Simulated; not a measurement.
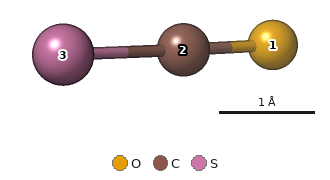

Fig. 1: The structure (ball-and-stick view, seen at an oblique angle; atoms are numbered from 1 in the order of the input). Bond lengths as drawn: C–O 1.15 Å and C–S 1.55 Å.

# Run report: COS, single-point calculation

System: COS.
Method: RKS wB97M-V/def2-TZVPPD.

The input adds 3 ghost centres (basis functions without nuclei or electrons, not drawn) at the places of a partner molecule, so the energy is that in the basis of the pair. The geometry: rigid move from PBE0-D4/def2-TZVP.

### The input
```yaml
crystal:
  periodic: [false, false, false]
  atoms:
    - {symbol: O, position_ang: [0.808656, 0.810415, 1.539192]}
    - {symbol: C, position_ang: [0.146326, -0.007380, 2.014167]}
    - {symbol: S, position_ang: [-0.740900, -1.101561, 2.670355]}
basis:
  gaussian:
    orbitals: "def2-TZVPPD.json"
    ghost_atoms:
      - {symbol: O, position_ang: [-0.087013, -0.260577, -1.514125]}
      - {symbol: H, position_ang: [-0.554431, 0.020063, -2.303432]}
      - {symbol: H, position_ang: [0.466525, 0.484337, -1.267515]}
hamiltonian: {xc: {name: wB97M-V}}
```

Run on 4 threads of Arm Neoverse V2, 23 GiB of memory available, shared host.

Command:
```bash
dft run in.yaml --threads 4 --pin off --events-out ev --progress --plain --max-ram 9574MiB
```

### Output
```
Functional definition: wB97M-V
  name "wB97M-V"
  cite "Mardirossian & Head-Gordon, J. Chem. Phys. 144, 214110 (2016) doi:10.1063/1.4952647"
  cite "Becke, J. Chem. Phys. 107, 8554 (1997) doi:10.1063/1.475007"
  cite "Vydrov & Van Voorhis, J. Chem. Phys. 133, 244103 (2010) doi:10.1063/1.3521275"
  # Of w^i u^j: cxij and so on, Table III.
  parameter omega = 0.3/bohr
  parameter cx = 0.15
  parameter cx01 = 1.007
  parameter cx10 = 0.259
  parameter css00 = 0.443
  parameter css04 = -1.437
  parameter css10 = -4.535
  parameter css20 = -3.390
  parameter css43 = 4.278
  parameter cos00 = 1.000
  parameter cos10 = 1.358
  parameter cos20 = 2.924
  parameter cos21 = -8.812
  parameter cos60 = -1.390
  parameter cos61 = 9.142
  parameter b = 6.0
  parameter c = 0.01
  gx(w, u) = 1 - cx + cx01*u + cx10*w
  gss(w, u) = css00 + css04*u^4 + css10*w + css20*w^2 + css43*w^4*u^3
  gos(w, u) = cos00 + cos10*w + (cos20 + cos21*u)*w^2 + (cos60 + cos61*u)*w^6
  exchange = spin_sum(e_x_unif_sr(omega)*gx(b97_w, b97_u_x)) + cx*exact_x_sr(omega) + exact_x_lr(omega)
  correlation = spin_sum(e_c_pw_mod_same_spin*gss(b97_w, b97_u_same))
      + integral(e_c_pw_mod_opposite_spin*gos(b97_w_opposite, b97_u_opposite)) + vv10(b, c)
962 factors; their error is unknown
260 factors; integrals over basis functions are off by at most 3.3e-5 eV
mean field evaluation 1: about -13917.7360 eV, gradient 3.7e1 eV
mean field evaluation 2: about -13914.5869 eV, gradient 5.8e1 eV
mean field evaluation 4: about -13920.0531 eV, gradient 9.8e-1 eV
mean field evaluation 8: about -13920.0569 eV, gradient 2.3e-2 eV
mean field evaluation 16: about -13920.0775 eV, gradient 1.4e-5 eV
mean field -13920.07749687 eV, -511.5534126424 hartree, gradient 1.4e-5 eV, S^2 0.000000; 0 other end points of the search recorded, 0 dependent functions left out
reference -13920.07756211 eV, -511.5534150403 hartree; 15, 15 occupied and 187, 187 virtual orbitals, 962 factors
Total energy: -13920.07756211 eV, -511.5534150403 hartree
```

### Results in brief

| quantity | value |
| --- | --- |
| outcome | converged |
| total energy | −13920.0776 eV |
| SCF solution under orbital rotations | stable |
| wall time | 3.2 s (CPU time 12 s) |
| peak memory | 0.5 GiB |
